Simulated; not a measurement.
TaN: field-gradient calculation

The run: field-gradient calculation of TaN (P1, 4 atoms in the cell). Method and program: DFT, PBE, PAW with the program's default frozen-core files, scalar-relativistic, no spin polarisation.

The structure derives from an entry of the Crystallography Open Database. It belongs to a series of runs on one base structure; here: equal xy, yz and zx shear strains of -3 %, PAW files. Figures and captions count atoms from 1; the log counts them from 0 in places.

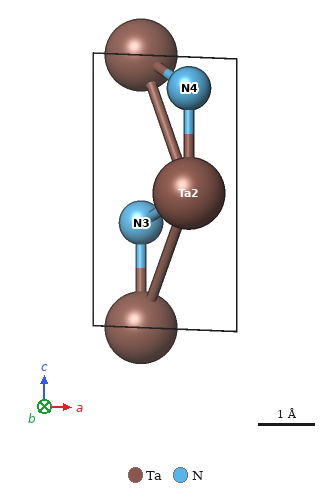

Figure 1. The structure as given in the input (ball-and-stick view of the cell of the calculation, along the b axis; atoms are numbered from 1 in the order of the input).

Results in brief:

| quantity | value |
| --- | --- |
| outcome | converged |
| space group (tolerance 0.01 Å) | P1 (1) |
| electrons treated | 36 |
| free energy | −20629.9031 eV |
| Fermi energy | 22.750 eV |
| pressure | 137.94 GPa |
| field gradient V_zz (10²¹ V/m²) | Ta 13.14, Ta 13.77, N 1.05, N 1.07 |
| largest force (length of the vector) | 3.140 eV/Å |
| hardware | 1 thread of Intel Xeon @ 2.90GHz (Ice Lake), 64 GiB of memory available, shared host |
| wall time | 17 s |
| peak memory | 0.54 GiB |

The program warns: the field gradients leave out spin–orbit coupling. Spin–orbit coupling is left out, which matters for Ta. The cell is under a pressure of 138 GPa at this level, so it is not at its equilibrium volume.

The input:
```yaml
crystal:
  lattice:
    - [3.0500010905, -0.0457500164, -0.0457500164]
    - [-1.5646212217, 2.6642534342, -0.0167456682]
    - [-0.0741, -0.0741, 4.94]
  atoms:
    - { symbol: Ta, position: [0.3333333333, 0.6666666667, 0.0] }
    - { symbol: Ta, position: [0.6666666667, 0.3333333333, 0.5] }
    - { symbol: "N", position: [0.3333333333, 0.6666666667, 0.385] }
    - { symbol: "N", position: [0.6666666667, 0.3333333333, 0.885] }
kpoints:
  mp_grid: { grid: [9, 9, 5] }
scf:
  occupations: { method: fermi_dirac, width: 0.01 }
hamiltonian:
  xc: pbe
  pseudopotentials: { kind: paw }
output:
  forces: true
  stress: true
  eigenvalues: true
  efg: { contact_densities: true }
  write_density: true
  write_potential: true
  elf: true
  volumetric_format: npy
```

Command:
```bash
dft run input.yaml --threads 1 --pin off --max-ram 4096MiB --backend cpu --events-out ev --progress --plain --runs-dir out
```

The program's output:
```
Ta: output.efg is read without spin–orbit coupling, which moves field gradients at and beside such atoms by some per cent and up to a factor of two; PAW files take it under magnetization.noncollinear and magnetization.spin_orbit
Engine: dft, x86_64-unknown-linux-gnu
Pseudopotentials: kind: paw
Pseudopotential: Ta, paw, valence charge 13, recommended cutoff 420 eV (normal), Ta.paw
Pseudopotential: N, paw, valence charge 5, recommended cutoff 420 eV (normal), N.paw
Functional definition: PBE
  parameter kappa = 0.804
  parameter beta = 0.06672455060314922
  exchange = pbe_x(kappa = kappa, mu = beta*pi^2/3)
  correlation = pbe_c(beta = beta)
Crystal: 4 atoms, lattice volume = 39.771 Å³
Basis set: ecut = 420 eV, 759 PW (Γ), exchange–correlation on 48×48×72 points (8 copies of the dense FFT grid, shifted against one another)
Bands: 22, of which v1, the nominal top of the filled ones, is band 18 counted from 1 (17 counted from 0)
Symmetry: 1 space group operations
Space group: P1 (ITA 1), of the structure as read, at distance tolerance 3.4e-5 Å
k-points: 203 of 405 (time reversal used)
Non-local potential: Ta, projectors of the file, l = 0: 3, l = 1: 2, l = 2: 2, l = 3: 1
Non-local potential: N, projectors of the file, l = 0: 2, l = 1: 2, l = 2: 1
PAW form: soft (Blöchl's): semilocal exchange-correlation on the pseudo side does not see the compensation charge
PAW one-centre angular grid: Ta, 590 points (default); XC on 64 Gauss nodes
PAW one-centre angular grid: N, 110 points (default); XC on 64 Gauss nodes
Initial density: superposition of atomic densities (neutral atoms: chi_scale 0, normalization atom), corrected by the library's trained network
Initial wavefunctions: pseudopotential atomic-orbital guess
Functional: x = pbe(κ = 0.804, μ = 0.2195149727645171), c = pbe(β = 0.06672455060314922)
SCF iter   1: F=—  HF=-20629.959221 eV  |F-HF|=—  |Δ(HF+E_count)|=         —  Δρ=2.41e-2  dr2=2.19e-1  ethr=1.77e-3  ⟨swp⟩=6.0  Hψ=21265  notcnv=0
preconditioner: auto → Kerker (q_TF=auto, 2.683 Å⁻¹)  [metal: Δε(μ)=0.019 eV  Ē_g=10.195 eV  σ=0.010 eV  W_gap=0.42  n_scr=16 (ndim 8)  ℏωp=26.3 eV  f_vac=0.000  D(μ)=0.83/eV (n_scr^D=2)]
SCF iter   2: F=—  HF=-20629.904993 eV  |F-HF|=—  |Δ(HF+E_count)|=   5.42e-2  Δρ=6.64e-3  dr2=1.33e-2  ethr=6.08e-4  ⟨swp⟩=2.1  Hψ=7790  notcnv=0  defer=10
SCF iter   3: F=—  HF=-20629.903135 eV  |F-HF|=—  |Δ(HF+E_count)|=   1.86e-3  Δρ=2.99e-3  dr2=2.24e-3  ethr=3.69e-5  ⟨swp⟩=2.0  Hψ=6778  notcnv=0  defer=10
SCF iter   4: F=—  HF=-20629.903024 eV  |F-HF|=—  |Δ(HF+E_count)|=   1.11e-4  Δρ=4.46e-4  dr2=6.26e-5  ethr=6.22e-6  ⟨swp⟩=3.0  Hψ=7239  notcnv=0  defer=10
SCF iter   5: F=—  HF=-20629.903051 eV  |F-HF|=—  |Δ(HF+E_count)|=   2.67e-5  Δρ=1.12e-4  dr2=3.05e-6  ethr=1.74e-7  ⟨swp⟩=2.7  Hψ=7743  notcnv=0  defer=10
SCF iter   6: F=-20629.903051 eV  HF=-20629.903051 eV  |F-HF|=4.82e-9  |Δ(HF+E_count)|=   3.46e-7  Δρ=1.94e-5  dr2=9.57e-8  ethr=2.78e-10  ⟨swp⟩=7.7  Hψ=31417  notcnv=0
SCF 1 converged in 6 iterations: F = -20629.903051 eV  dr2 = 9.57e-8
  greatest PAW one-centre occupation: 1.000 electrons in one spin orbital (limit 2), on the Ta atom at site 1 (counted from 0), in its partial waves of l = 0
```

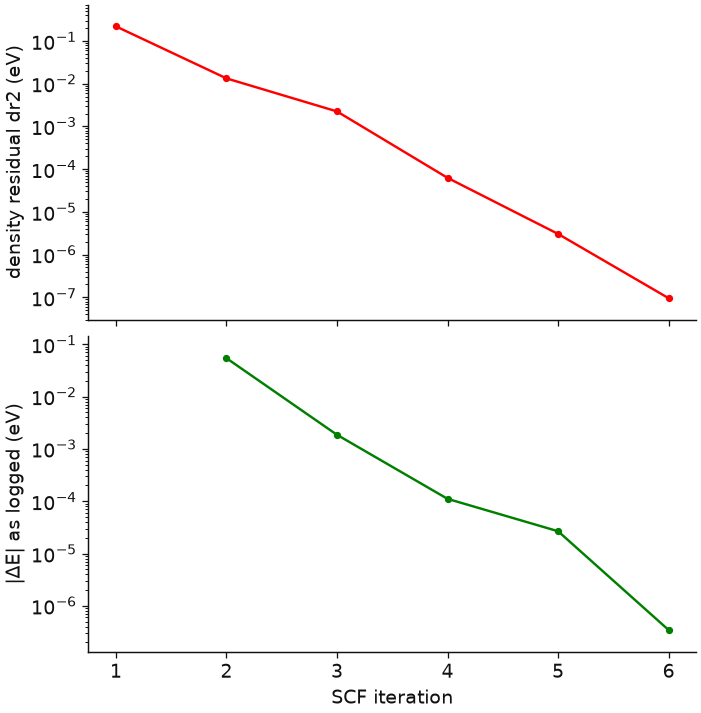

Figure 2. Convergence of the self-consistent field: density residual dr2 and size of the energy change against the SCF iteration. The residual falls at every step.

```
SCF converged after 6 iterations
Free energy (F): -20629.903051 eV
Harris-Foulkes:  -20629.903051 eV  (|F-HF|=4.82e-9)
Internal energy: -20629.902713 eV  (E = F + TS)
E sigma→0 (E₀):  -20629.902882 eV
Entropy (-TS):   -0.000338 eV (-0.084 meV/atom)
Fermi energy:    22.749955 eV
--- Per-component energies (eV) ---
  E_band       = -46.033342
  E_kinetic    = 1044.149046
  E_local      = -1345.760057  (includes V_loc(G=0)·N_el)
  E_nonlocal   = 134.346751
  E_hartree    = 487.296502
  E_xc         = -569.406684
  E_vxc        = -577.141500  (∫ρ·V_xc dr)
  E_paw        = -17057.633984  (= ΣΔE_a)
  E_vpaw       = -276.216290  (= ΣTr[D̂ρ^β])
  E_aug_tail   = 0.000605  (compensation charges beyond the density's cutoff)
  E_ewald      = -3322.894893
  E_smearing   = -0.000338  (= −TS)
  E_closure    = 0.000000  (closes the sum)
  Σ components = -20629.903051   (vs F -20629.903051, Δ=0.00e0)
--- Forces (eV/Å), atoms counted from 1 ---
  atom   1  Ta     1.98819071     0.71148004     2.32394758
  atom   2  Ta    -0.61693514     0.62660701     2.22161627
  atom   3  N      0.46819148    -0.63852812    -2.26781701
  atom   4  N     -1.83948147    -0.69958704    -2.27757701
  max |Σ_I F_I| component: 1.70e-4 eV/Å
--- Stress (GPa, compression-positive) ---
      146.882535       7.682931       2.868535
        7.682931     146.178896       2.930817
        2.868535       2.930818     120.769532
  P = ⅓ Tr σ = 137.9437 GPa (1379.437 kbar)
--- PAW observables at the nuclei: V_zz in 10²¹ V/m², potentials from the cell's mean, atoms counted from 1 ---
  atom   1  Ta V_zz =   +13.139119   η = 0.5963   by run symmetry: allowed
            electrostatic potential = -14505.429614 V   contact ρ = 8154532.388928 e/Å³
  atom   2  Ta V_zz =   +13.771331   η = 0.2183   by run symmetry: allowed
            electrostatic potential = -14505.432880 V   contact ρ = 8154531.575789 e/Å³
  atom   3  N  V_zz =    +1.053393   η = 0.2090   by run symmetry: allowed
            electrostatic potential = -532.543142 V   contact ρ = 1415.178671 e/Å³
  atom   4  N  V_zz =    +1.071691   η = 0.5606   by run symmetry: allowed
            electrostatic potential = -532.543671 V   contact ρ = 1415.185462 e/Å³
--- Band table (eV; the first three rows and the last of 203) ---
  k-point 0: bands = ["-45.5572", "-45.4589", "-13.3546", "-12.2578", "-12.2442", "-12.0510", "-12.0468", "-11.9746", "3.4702", "5.0626", "13.8040", "13.9979", "14.2597", "14.7381", "14.9770", "15.1877", "21.7842", "21.9472", "22.5227", "24.7629", "25.3275", "25.5770"]
  k-point 1: bands = ["-45.5480", "-45.4682", "-13.2366", "-12.2454", "-12.2283", "-12.1251", "-12.0643", "-12.0591", "3.7097", "5.0084", "13.8584", "13.9150", "14.1421", "14.6121", "14.6304", "14.9067", "22.1602", "22.3424", "23.0194", "25.0609", "25.2696", "25.5987"]
  k-point 2: bands = ["-45.5241", "-45.4924", "-12.9165", "-12.4959", "-12.2050", "-12.1907", "-12.1010", "-12.0971", "4.2626", "4.7660", "13.6211", "13.8561", "14.0306", "14.2760", "14.3468", "14.5974", "23.1675", "23.3316", "24.0527", "24.5423", "24.5902", "25.1814"]
  k-point 202: bands = ["-45.4682", "-45.4283", "-13.3272", "-13.1261", "-12.6657", "-12.5565", "-12.3293", "-12.2011", "5.4757", "5.9845", "13.2612", "13.9192", "14.9516", "15.8579", "16.2292", "16.9381", "20.3531", "22.2071", "23.4060", "23.8875", "24.7680", "25.9502"]
```

File rho_z.tsv:
```
# z_ang	rho[e/angstrom^3]
# format = dft-planar-average/11
# lattice	3.050001090	-0.045750016	-0.045750016
# lattice	-1.564621222	2.664253434	-0.016745668
# lattice	-0.074100000	-0.074100000	4.940000000
# sites	4
# site	73	-0.026413784	1.760918951	-0.026413784
# site	73	1.474743653	0.820534467	2.433918100
# site	7	-0.054942284	1.732390451	1.875486216
# site	7	1.446215153	0.792005967	4.335818100
0.000000	1.425150e0
0.137253	1.312264e0
0.274506	1.161287e0
0.411759	9.533209e-1
0.549012	7.133848e-1
0.686265	5.005837e-1
0.823519	3.621847e-1
0.960772	3.083694e-1
1.098025	3.200090e-1
1.235278	3.779942e-1
1.372531	4.818199e-1
1.509784	6.344873e-1
1.647037	8.328712e-1
1.784290	1.064021e0
1.921543	1.298142e0
2.058796	1.479280e0
2.196049	1.551936e0
2.333303	1.516411e0
2.470556	1.425089e0
2.607809	1.312312e0
2.745062	1.161433e0
2.882315	9.534933e-1
3.019568	7.135162e-1
3.156821	5.006547e-1
3.294074	3.622126e-1
3.431327	3.083715e-1
3.568580	3.199898e-1
3.705834	3.779585e-1
3.843087	4.817727e-1
3.980340	6.344245e-1
4.117593	8.327593e-1
4.254846	1.063828e0
4.392099	1.297937e0
4.529352	1.479187e0
4.666605	1.551977e0
4.803858	1.516512e0
```

File v_z.tsv:
```
# z_ang	v_es[eV]	v_tot[eV]
# format = dft-planar-average/11
# xc	pbe
# density_cutoff_ev	1680
# datasets	Ta=:simpson_from_first_knot:soft	N=:simpson_from_first_knot:soft
# lattice	3.050001090	-0.045750016	-0.045750016
# lattice	-1.564621222	2.664253434	-0.016745668
# lattice	-0.074100000	-0.074100000	4.940000000
# sites	4
# site	73	-0.026413784	1.760918951	-0.026413784
# site	73	1.474743653	0.820534467	2.433918100
# site	7	-0.054942284	1.732390451	1.875486216
# site	7	1.446215153	0.792005967	4.335818100
0.000000	9.635943e-2	-1.647822e1
0.137253	2.147306e0	-1.376074e1
0.274506	4.601462e0	-1.039042e1
0.411759	7.516732e0	-6.355232e0
0.549012	1.065587e1	-1.982115e0
0.686265	1.361292e1	2.134367e0
0.823519	1.615997e1	5.481212e0
0.960772	1.807244e1	7.573312e0
1.098025	1.908645e1	8.491688e0
1.235278	1.872094e1	7.796292e0
1.372531	1.671091e1	5.131691e0
1.509784	1.333655e1	9.109424e-1
1.647037	9.279017e0	-4.164437e0
1.784290	5.328036e0	-9.200138e0
1.921543	2.010712e0	-1.355982e1
2.058796	-3.309404e-1	-1.670711e1
2.196049	-1.434571e0	-1.827832e1
2.333303	-1.226866e0	-1.813055e1
2.470556	1.043102e-1	-1.647204e1
2.607809	2.155283e0	-1.375428e1
2.745062	4.609306e0	-1.038426e1
2.882315	7.523967e0	-6.349699e0
3.019568	1.066193e1	-1.977614e0
3.156821	1.361737e1	2.138548e0
3.294074	1.616255e1	5.484478e0
3.431327	1.807305e1	7.574383e0
3.568580	1.908509e1	8.491382e0
3.705834	1.871767e1	7.794589e0
3.843087	1.670586e1	5.129105e0
3.980340	1.332988e1	9.080161e-1
4.117593	9.270935e0	-4.168075e0
4.254846	5.318943e0	-9.204313e0
4.392099	2.001244e0	-1.356467e1
4.529352	-3.401241e-1	-1.671235e1
4.666605	-1.443159e0	-1.828385e1
4.803858	-1.234978e0	-1.813639e1
```

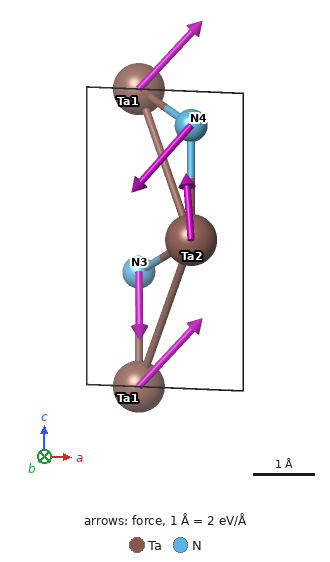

Figure 3. Forces on the atoms as pink arrows (ball-and-stick view of the cell of the calculation, along the b axis; atoms are numbered from 1 in the order of the input). The largest act on Ta1 (3.14 eV/Å); N4 (3.01 eV/Å); N3 (2.40 eV/Å); Ta2 (2.39 eV/Å). The geometry is not a stationary point of this energy.

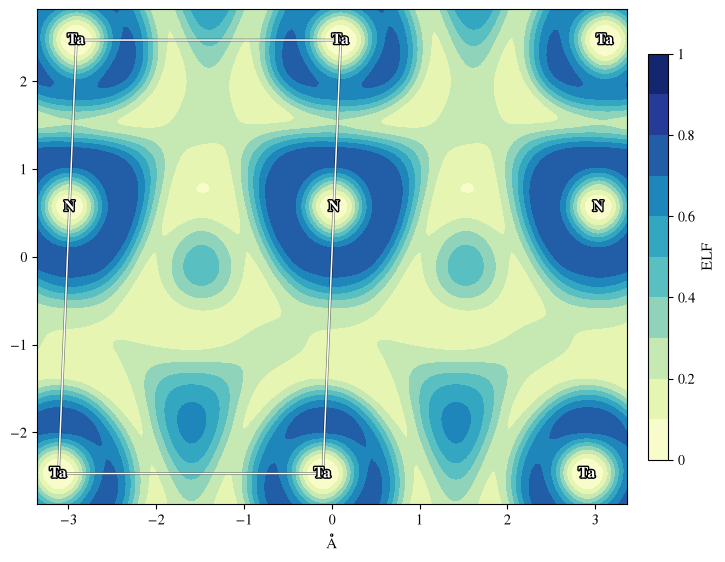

Figure 4. Electron localisation function on the (010) plane of the conventional cell. Atoms in the plane: Ta and N. Ta–N (1.90 Å): the ELF peaks at about 0.80 in the valence shell of N, 0.6 Å from its nucleus, and drops to about 0.30 between the two atoms. Ta–Ta (3.01 Å): the ELF is about 0.45 at the midpoint. The strong features right at Ta lie inside the PAW spheres (semicore, d or f shells) and say nothing about bonding. In a PAW calculation such maps are meaningful between the atoms, not at the nuclei.
